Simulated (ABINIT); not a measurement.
PbI2 (P-3m1), treated twice.

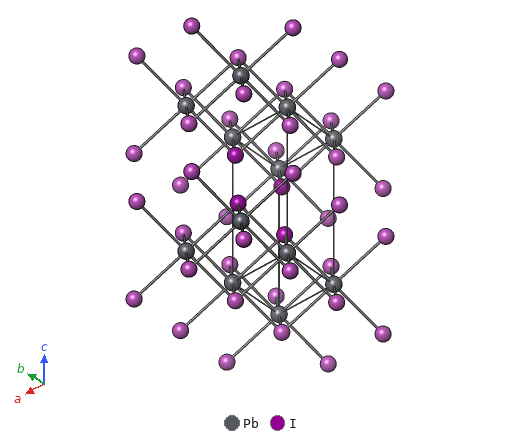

The structure (lead dark grey, iodine purple). 1×2×1 cells are drawn. Some periodic images of atoms are drawn too.

```
Pb I
1.0
     4.55500    0.00000    0.00000
    -2.27750    3.94475    0.00000
     0.00000    0.00000    6.97700
Pb I
1 2
Direct
  0.00000 0.00000 0.00000
  0.33333 0.66667 0.26500
  0.66667 0.33333 0.73500
```

The cell and positions come from the Crystallography Open Database and are kept as given unless a step says otherwise. Spin-orbit coupling is left out unless a run names it.

The first (ABINIT, G0W0 on PBE, norm-conserving files, 3×3×2 mesh, 119 bands, screening to 106.1 eV, Godby-Needs plasmon pole) moved the gap on the mesh from 2.23 eV to 2.99 eV.

Q: What gap does the second give (ABINIT, evGW0 on PBE, norm-conserving files, 3×3×2 mesh, 119 bands, screening to 106.1 eV, Godby-Needs plasmon pole, carried to self-consistency)?

3.09 eV, that is +0.11 eV from the first. Updating the levels in G widens the gap a little.

The 3×3×2 mesh is coarse for this cell, which bears on the long-range parts of exchange and screening.

Where an edge is built on 6p states of lead, bismuth or thallium, scalar-relativistic gaps usually stand too wide, by a few tenths to over one eV.

Measured cost of this study's runs, whether or not they are used above (ABINIT, PBE, PbI2, 3 atoms, cutoff 34 Ha), all on 8 MPI ranks of Arm Neoverse V2, shared host:

| run | k-mesh | bands | screening cutoff | frequencies | runs | wall time |
| --- | --- | --- | --- | --- | --- | --- |
| SCF | 6×6×4 | – | – | – | 1 | 55 s |
| states at fixed density | 3×3×2 | 129 | – | – | 1 | 42 s |
| screening | 3×3×2 | 119 | 3.9 Ha | plasmon pole | 1 | 32 s |
| G0W0 self-energy | 3×3×2 | 119 | 3.9 Ha | plasmon pole | 1 | 8.1 s |
| evGW0 self-energy, one cycle | 3×3×2 | 119 | 3.9 Ha | plasmon pole | 3 | 40 to 43 s each |

Each time is that of one step. Some steps read the files of earlier runs, which need not all be listed here.

[Paths, hosts, dates, memory and timing lines, banners, echoed tables and standing remarks are left out of the program output.]

[Logs are printed without paths, hosts, clocks, repeated set-up lines and the standing remarks that a program may print on its own settings, such as how far it seeks lower states.]

[Runs of the session that timed out or met a known fault of the program may be left out.]

[Hosts, paths, dates, database ids (printed as entryN), source tags and the programs' standing remarks are cut or masked in the printed files.]

[G0W0 gaps are taken among the corrected bands and points alone; a level outside them can change the order at an edge.]

[Where the unnamed code stands beside ABINIT at settings called matched, ABINIT's density can come from a denser mesh and the files from another edition; pairs whose starting gaps differed by over 0.03 eV were left out, so agreement reads better than it is.]
